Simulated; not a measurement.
# Single-point calculation of PtSe2

PtSe2 (slab, 6 atoms in the cell), computed with DFT, PBE, dispersion d3bj, plane waves, PAW, PAW set soft_1, no spin polarisation.

The structure derives from an entry of the Crystallography Open Database. Some settings of this run were made unusual or wrong on purpose.

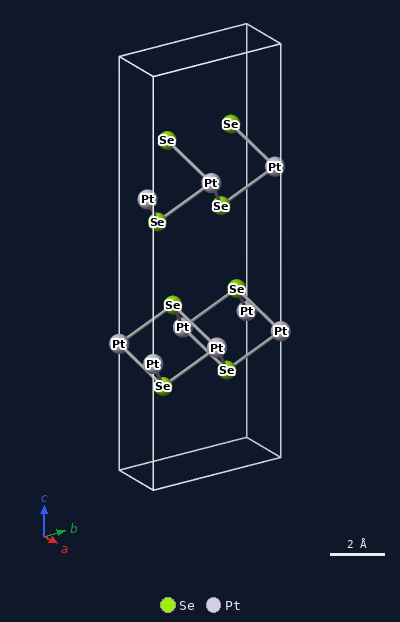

Fig. 1: The structure (ball-and-stick view of the 1 × 2 repeat of the cell, with the vacuum cut short, seen slightly off an axis).

## Input file
```yaml
crystal:
  lattice:
    - [3.7070358307, 0.0, 0.0]
    - [-1.8535179153, 3.2103872021, 0.0]
    - [0.0, 0.0, 22.7981611688]
  atoms:
    - { symbol: Se, position: [0.6666666667, 0.3333333333, 0.1973843402] }
    - { symbol: Pt, position: [0.0, 0.0, 0.2554828983] }
    - { symbol: Se, position: [0.3333333333, 0.6666666667, 0.3135814565] }
    - { symbol: Se, position: [0.5, 1.3333333333, 0.4675412418] }
    - { symbol: Pt, position: [-0.1666666667, 1.0, 0.5256398] }
    - { symbol: Se, position: [0.1666666667, 1.6666666667, 0.5837383581] }
basis:
  ecutwfc: 420
kpoints:
  mp_grid: { grid: [9, 9, 1] }
hamiltonian:
  xc: pbe
  pseudopotentials: { kind: paw, paw: { folder: soft_1 } }
  dispersion: d3bj
scf:
  occupations: { method: gaussian, width: 5.0 }
  max_iter: 50
output:
  forces: true
  eigenvalues: true
efield:
  axis: 3
  dipole_correction: true
  ramp_width: 0.04
```

Machine: 2 threads of Arm Neoverse V1, 24 GiB of memory available, shared host.

Launched with:
```bash
dft run input.yaml --threads 2 --pin off --max-ram 6144MiB --backend cpu --events-out ev --progress --plain --runs-dir out
```

## What the program printed
```
band count auto-derived: 144 (N_el = 100.0; filled up to band 50; 60 by the electrons, moments and atoms)
Engine: dft, aarch64-unknown-linux-gnu
Pseudopotentials: kind: paw
Pseudopotential: Se, paw, valence charge 16, recommended cutoff 420 eV (normal), [file]
Pseudopotential: Pt, paw, valence charge 18, recommended cutoff 420 eV (normal), [file]
Functional definition: PBE
  parameter kappa = 0.804
  parameter beta = 0.06672455060314922
  exchange = pbe_x(kappa = kappa, mu = beta*pi^2/3)
  correlation = pbe_c(beta = beta)
Crystal: 6 atoms, lattice volume = 271.321 Å³
Basis set: ecut = 420 eV, 5357 PW (Γ), exchange–correlation on 50×50×320 points (8 copies of the dense FFT grid, shifted against one another)
Bands: 144, of which v1, the nominal top of the filled ones, is band 50 counted from 1 (49 counted from 0)
Symmetry: 1 space group operations
k-points: 41 of 81 (time reversal used)
Non-local potential: Se, projectors of the file, l = 0: 2, l = 1: 2, l = 2: 3, l = 3: 1
Non-local potential: Pt, projectors of the file, l = 0: 3, l = 1: 2, l = 2: 2, l = 3: 1
PAW form: soft (Blöchl's): semilocal exchange-correlation on the pseudo side does not see the compensation charge
PAW one-centre angular grid: Se, 590 points (default); XC on 64 Gauss nodes
PAW one-centre angular grid: Pt, 590 points (default); XC on 64 Gauss nodes
Initial density: superposition of atomic densities (neutral atoms: chi_scale 0, normalization atom)
Initial wavefunctions: pseudopotential atomic-orbital guess
Functional: x = pbe(κ = 0.804, μ = 0.2195149727645171), c = pbe(β = 0.06672455060314922)
SCF iter   1: F=—  HF=-46952.582013 eV  |F-HF|=—  |Δ(HF+E_count)|=         —  Δρ=5.30e-2  dr2=1.76e1  ethr=3.10e-3  p=0.000 e·Å  D=2.93e-7 V/Å  ΔV_dip=-0.00 eV  dr2_dipole=6.97e-9  V_vac-E_F(+/−)=4.06/4.06 eV  ⟨swp⟩=8.9  Hψ=33787  notcnv=0
efield: sawtooth ramp at fractional position 0.8706 (placed from the atoms, in the widest stretch of the axis that holds none; the zero of the levels goes with the place), width 0.0400; the density the first Hamiltonian is built on has a dipole p = 0.000 e·Å; the dipole correction subtracts the counter field D = 2.93e-7 V/Å, which shifts the + side's vacuum level by -0.00 eV against the − side's; the planar-averaged density in the ramp window peaks in size at 7.9e-6 e/Å³
preconditioner: auto → LDOS  [metal: Δε(μ)=0.087 eV  Ē_g=22.164 eV  σ=5.000 eV  W_gap=0.01  n_scr=70 (ndim 8)  ℏωp=15.0 eV  f_vac=0.496  D(μ)=3.69/eV (n_scr^D=10)  β→1.0]
SCF iter   2: F=—  HF=-46950.173751 eV  |F-HF|=—  |Δ(HF+E_count)|=    2.41e0  Δρ=1.56e-2  dr2=8.23e-1  ethr=3.10e-3  p=-0.000 e·Å  D=-5.02e-5 V/Å  ΔV_dip=0.00 eV  dr2_dipole=1.26e-6  V_vac-E_F(+/−)=5.67/5.67 eV  ⟨swp⟩=2.0  Hψ=7663  notcnv=0
SCF iter   3: F=—  HF=-46950.006456 eV  |F-HF|=—  |Δ(HF+E_count)|=   1.67e-1  Δρ=5.98e-3  dr2=1.32e-1  ethr=8.23e-4  p=-0.000 e·Å  D=-2.06e-4 V/Å  ΔV_dip=0.00 eV  dr2_dipole=2.65e-5  V_vac-E_F(+/−)=6.65/6.65 eV  ⟨swp⟩=2.0  Hψ=7727  notcnv=0
SCF iter   4: F=—  HF=-46949.975976 eV  |F-HF|=—  |Δ(HF+E_count)|=   3.05e-2  Δρ=1.39e-3  dr2=2.20e-2  ethr=1.32e-4  p=-0.000 e·Å  D=-2.02e-4 V/Å  ΔV_dip=0.00 eV  dr2_dipole=2.71e-5  V_vac-E_F(+/−)=7.06/7.07 eV  ⟨swp⟩=2.9  Hψ=8522  notcnv=0
SCF iter   5: F=—  HF=-46949.972125 eV  |F-HF|=—  |Δ(HF+E_count)|=   3.85e-3  Δρ=2.67e-4  dr2=1.19e-3  ethr=2.20e-5  p=-0.000 e·Å  D=-1.19e-4 V/Å  ΔV_dip=0.00 eV  dr2_dipole=5.99e-6  V_vac-E_F(+/−)=7.27/7.28 eV  ⟨swp⟩=1.0  Hψ=5696  notcnv=0
SCF iter   6: F=—  HF=-46949.971816 eV  |F-HF|=—  |Δ(HF+E_count)|=   3.09e-4  Δρ=6.18e-5  dr2=2.45e-5  ethr=1.19e-6  p=-0.000 e·Å  D=-5.14e-5 V/Å  ΔV_dip=0.00 eV  dr2_dipole=7.42e-7  V_vac-E_F(+/−)=7.38/7.39 eV  ⟨swp⟩=1.6  Hψ=6058  notcnv=0
SCF iter   7: F=—  HF=-46949.971865 eV  |F-HF|=—  |Δ(HF+E_count)|=   4.99e-5  Δρ=1.41e-5  dr2=1.26e-6  ethr=2.45e-8  p=-0.000 e·Å  D=-1.36e-5 V/Å  ΔV_dip=0.00 eV  dr2_dipole=5.66e-9  V_vac-E_F(+/−)=7.39/7.41 eV  ⟨swp⟩=2.2  Hψ=8815  notcnv=0
SCF iter   8: F=-46949.971865 eV  HF=-46949.971865 eV  |F-HF|=1.22e-8  |Δ(HF+E_count)|=   4.07e-7  Δρ=3.43e-6  dr2=3.94e-8  ethr=1.00e-10  p=-0.000 e·Å  D=-6.95e-6 V/Å  ΔV_dip=0.00 eV  dr2_dipole=1.28e-10  V_vac-E_F(+/−)=7.40/7.41 eV  ⟨swp⟩=17.1  Hψ=36618  notcnv=0
WARN: efield: at this solve's end the planar-averaged density reaches 6.06e-4 e/Å³ inside the ramp window [0.8267, 0.9544] (bound 1e-5 e/Å³); the window's nearer edge stands 5.54 Å from this solve's nearest atom along the axis. Its work functions, free energy, forces, stress, dipole, levels and responses can be off, and this figure does not tell by how much. The cell may have no vacuum along `efield.axis`. A short vacuum, a low `basis.ecutwfc` or `basis.ecutrho_ratio` and negative occupations (`scf.occupations.method`) can put density there. See the manual's quickstart, § The vacuum guard
SCF 1 converged in 8 iterations: F = -46949.971865 eV  dr2 = 3.94e-8
  greatest PAW one-centre occupation: 1.000 electrons in one spin orbital (limit 2), on the Pt atom at site 4 (counted from 0), in its partial waves of l = 0
SCF converged after 8 iterations
Free energy (F): -46949.971865 eV
Harris-Foulkes:  -46949.971865 eV  (|F-HF|=1.22e-8)
Internal energy: -46908.232432 eV  (E = F + TS)
E sigma→0 (E₀):  -46929.102149 eV
Entropy (-TS):   -41.739433 eV (-6956.572 meV/atom)
Fermi energy:    2.287967 eV
Dipole field:    D = 0.000006 V/Å  (p = 0.000009 e·Å, saw-weighted, corrected)
Work function:   Φ+ = 7.3965 eV (in doubt: plateau slope 1.7e-1 eV/Å)   Φ− = 7.4118 eV (in doubt: plateau slope 1.6e-1 eV/Å)
Levels:          The Fermi level and band energies are counted from a zero that moves with the ramp; work functions are not
Vacuum region:   at the solve's end the planar-averaged density reaches 6.06e-4 e/Å³ inside the ramp window [0.8267, 0.9544] (bound 1e-5 e/Å³)
--- Per-component energies (eV) ---
  E_band       = -3028.966029
  E_kinetic    = 1649.511814
  E_local      = -89614.590290  (includes V_loc(G=0)·N_el)
  E_nonlocal   = -1002.399367
  E_hartree    = 44117.044619
  E_xc         = -801.776781
  E_vxc        = -899.794388  (∫ρ·V_xc dr)
  E_paw        = -27492.474069  (= ΣΔE_a)
  E_vpaw       = -1395.814921  (= ΣTr[D̂ρ^β])
  E_aug_tail   = 0.000771  (compensation charges beyond the density's cutoff)
  E_efield     = 0.000000  (sawtooth field / dipole correction)
  E_vefield    = 0.000000  (∫n·V_field dr)
  E_ewald      = 26238.514569
  E_disp       = -2.063698  (pairwise vdW)
  E_smearing   = -41.739433  (= −TS)
  E_closure    = -0.000000  (closes the sum)
  Σ components = -46949.971865   (vs F -46949.971865, Δ=0.00e0)
--- Forces (eV/Å), atoms counted from 1 ---
  atom   1  Se    -0.00002570    -0.00000821    -3.13704588
  atom   2  Pt    -0.00034466    -0.00007851     0.02820031
  atom   3  Se    -0.01065029     0.00635722     3.13180354
  atom   4  Se     0.01065045    -0.00635632    -3.13180281
  atom   5  Pt     0.00034531     0.00008134    -0.02820405
  atom   6  Se     0.00002578     0.00000913     3.13704569
  max |Σ_I F_I| component: 4.65e-6 eV/Å
--- Band table (eV; the first three rows and the last of 41) ---
  k-point 0: bands = ["-98.0057", "-98.0057", "-52.1918", "-52.1918", "-52.1918", "-52.1918", "-52.1326", "-52.1326", "-46.4236", "-46.4236", "-46.4236", "-46.4236", "-46.4126", "-46.4126", "-46.4125", "-46.4125", "-46.4065", "-46.4064", "-46.4022", "-46.4022", "-46.4022", "-46.4022", "-46.3901", "-46.3901", "-46.3901", "-46.3901", "-46.3838", "-46.3838", "-13.2593", "-13.2134", "-11.4267", "-11.3327", "-4.5712", "-4.4977", "-4.4962", "-4.4949", "-4.4937", "-4.3136", "-2.3979", "-2.3977", "-2.3971", "-2.3969", "-0.8330", "-0.5277", "0.0414", "0.7788", "0.8579", "0.8800", "0.8923", "0.9136", "3.7420", "3.7886", "3.7896", "3.8330", "5.7641", "6.2286", "6.3349", "6.5717", "7.6542", "8.0671", "8.9328", "9.1948", "9.2364", "9.2478", "9.2911", "10.2375", "10.3407", "12.0906", "12.8464", "12.9505", "13.0441", "13.1701", "13.3005", "13.3654", "13.5630", "13.8512", "14.4526", "15.0922", "15.0925", "15.2492", "15.3352", "15.6677", "15.7191", "15.9710", "16.1563", "16.3060", "16.5856", "16.6142", "16.8297", "18.5216", "18.8719", "19.1541", "19.2918", "19.6923", "19.9345", "20.6359", "20.9412", "21.1049", "21.3323", "21.4453", "21.6305", "21.7583", "21.8420", "22.3157", "22.3167", "22.3716", "22.4450", "22.6394", "22.6861", "22.8452", "22.8981", "22.9677", "23.2487", "23.3642", "23.3874", "23.5987", "23.9309", "23.9433", "24.0042", "24.2717", "24.3425", "25.0093", "25.0411", "25.1580", "25.2201", "25.3252", "25.4569", "25.6630", "25.7731", "26.0128", "26.5020", "26.6583", "26.9655", "27.3028", "27.6952", "28.0118", "28.0185", "28.2674", "28.5167", "28.6660", "28.6810", "28.9772", "29.3688", "29.3701"]
  k-point 1: bands = ["-98.0057", "-98.0056", "-52.1930", "-52.1930", "-52.1921", "-52.1921", "-52.1325", "-52.1325", "-46.4236", "-46.4236", "-46.4235", "-46.4235", "-46.4126", "-46.4126", "-46.4125", "-46.4125", "-46.4065", "-46.4064", "-46.4022", "-46.4022", "-46.4022", "-46.4021", "-46.3902", "-46.3902", "-46.3901", "-46.3901", "-46.3838", "-46.3837", "-13.1235", "-13.0778", "-11.4354", "-11.3488", "-4.5478", "-4.4921", "-4.4152", "-4.4131", "-4.4005", "-4.1874", "-2.5599", "-2.5550", "-2.4741", "-2.4726", "-1.0934", "-0.9538", "0.1393", "0.7001", "0.7248", "0.8454", "0.8638", "1.0664", "2.9817", "3.0197", "3.5859", "3.6270", "6.3956", "6.8427", "7.0417", "7.1364", "7.7930", "8.0737", "8.7007", "8.8644", "9.2188", "9.7184", "9.7756", "10.2771", "10.4978", "11.8352", "11.9191", "12.2168", "12.7469", "13.1108", "13.2410", "13.4142", "13.6419", "14.2711", "14.4335", "14.5304", "14.8151", "15.2308", "15.3523", "15.6888", "15.8921", "16.3821", "16.8798", "17.0245", "17.5101", "17.5561", "17.9108", "18.5026", "18.5996", "19.0950", "19.3276", "19.4472", "19.8189", "19.8683", "19.9293", "20.3868", "20.4277", "20.8125", "20.9136", "21.0823", "21.4138", "21.5192", "21.8125", "21.9767", "22.3584", "22.4644", "22.7369", "22.9610", "23.2204", "23.3153", "23.4582", "23.8632", "24.0303", "24.1529", "24.2405", "24.4326", "24.5316", "24.8548", "25.0091", "25.1777", "25.4319", "25.5553", "25.6318", "25.8760", "25.9897", "26.2932", "26.4263", "26.5883", "26.8101", "27.1189", "27.2151", "27.4646", "27.7533", "27.9487", "27.9631", "28.2505", "28.5656", "28.7035", "28.9014", "29.0033", "29.3308", "29.5086"]
  k-point 2: bands = ["-98.0056", "-98.0056", "-52.1961", "-52.1961", "-52.1930", "-52.1930", "-52.1323", "-52.1322", "-46.4236", "-46.4236", "-46.4234", "-46.4234", "-46.4126", "-46.4126", "-46.4124", "-46.4124", "-46.4064", "-46.4064", "-46.4023", "-46.4023", "-46.4020", "-46.4020", "-46.3903", "-46.3902", "-46.3900", "-46.3900", "-46.3837", "-46.3836", "-12.7475", "-12.7033", "-11.4606", "-11.3932", "-4.5410", "-4.4414", "-4.2233", "-4.2205", "-4.0431", "-3.8930", "-3.1483", "-3.1141", "-2.5732", "-2.5703", "-1.6017", "-1.5316", "0.1040", "0.4065", "0.5251", "0.5761", "0.5828", "0.9438", "2.0622", "2.4313", "3.3711", "3.4222", "6.6353", "6.7621", "7.5562", "7.7494", "8.1578", "8.5447", "8.9602", "9.3567", "10.0884", "10.3398", "10.6915", "10.7737", "10.9018", "11.0514", "11.5535", "11.6522", "12.1362", "12.6302", "12.9781", "13.1565", "13.3014", "13.6803", "14.1119", "14.4754", "14.8134", "15.8399", "16.0715", "16.4846", "16.6820", "16.9406", "17.1105", "17.5943", "17.8908", "18.0030", "18.1095", "18.1951", "18.4371", "18.8393", "18.9108", "19.4349", "19.5498", "19.6668", "19.8700", "20.0808", "20.2816", "20.4358", "20.6720", "20.9023", "20.9377", "21.1154", "21.3625", "21.7307", "21.8562", "22.3617", "22.7147", "22.8235", "23.0816", "23.2297", "23.4161", "23.4897", "23.9091", "24.4298", "24.7760", "24.9516", "25.4374", "25.6702", "25.7705", "26.0405", "26.1182", "26.1814", "26.2943", "26.4020", "26.5475", "26.6771", "26.8275", "27.0178", "27.0365", "27.1175", "27.2211", "27.3508", "27.5312", "27.8258", "27.9156", "28.2034", "28.3209", "28.6793", "28.7902", "29.0582", "29.3057", "29.4411"]
  k-point 40: bands = ["-98.0055", "-98.0055", "-52.2008", "-52.2008", "-52.1950", "-52.1950", "-52.1319", "-52.1319", "-46.4237", "-46.4237", "-46.4232", "-46.4232", "-46.4127", "-46.4127", "-46.4123", "-46.4123", "-46.4063", "-46.4062", "-46.4023", "-46.4023", "-46.4018", "-46.4018", "-46.3903", "-46.3903", "-46.3899", "-46.3899", "-46.3835", "-46.3835", "-11.9533", "-11.9095", "-11.5186", "-11.4766", "-4.9645", "-4.9397", "-4.1481", "-4.1148", "-3.6528", "-3.5879", "-3.0745", "-3.0026", "-2.5618", "-2.5260", "-1.7203", "-1.7031", "-1.2678", "-1.1946", "-0.6893", "-0.4609", "0.0532", "0.2654", "2.6146", "2.9464", "3.0777", "3.2851", "6.0321", "6.2338", "7.9451", "8.1279", "8.9202", "9.2139", "9.2579", "9.9906", "10.3866", "10.5552", "10.7658", "11.1749", "11.2509", "11.6213", "12.0194", "12.2132", "12.7000", "12.8091", "13.5092", "13.6803", "13.8273", "14.1884", "14.4747", "14.8359", "15.1014", "15.5995", "15.7291", "15.9874", "16.1945", "16.5964", "16.8285", "17.0284", "17.2386", "17.5859", "17.6717", "17.8733", "18.0621", "18.4284", "18.7843", "19.0991", "19.4238", "19.7303", "19.8668", "20.0114", "20.5439", "20.7203", "20.8554", "20.9566", "21.3876", "21.5392", "21.6690", "22.0339", "22.1959", "22.5003", "22.6855", "22.8334", "23.0683", "23.1652", "23.4664", "23.6892", "24.0437", "24.1484", "24.2656", "24.5004", "24.6700", "24.8033", "25.0453", "25.4440", "25.5131", "25.6944", "26.0469", "26.1050", "26.7418", "26.9244", "27.2054", "27.3314", "27.6487", "27.9035", "28.0002", "28.1900", "28.4732", "28.5826", "28.8351", "28.9828", "29.1710", "29.3935", "29.5528", "29.9983", "30.1586", "30.4690"]
```

## Outcome

- outcome: converged
- electrons treated: 100
- free energy: −46949.9719 eV
- Fermi energy: 2.288 eV
- gap on the k-point mesh: none (metallic)
- largest force (length of the vector): 3.137 eV/Å
- wall time: 95 s (CPU time 3.1 min)
- peak memory: 1.6 GiB

## What went wrong

A setting was made wrong on purpose: a smearing of electronvolts (`scf.occupations`). So wide a smearing fills empty bands and washes out gaps and moments. The run converged all the same; its numbers are those of the faulty input and shouldn't be used. Warnings of the run: the density in the vacuum is higher than it should be, so vacuum levels may be off.
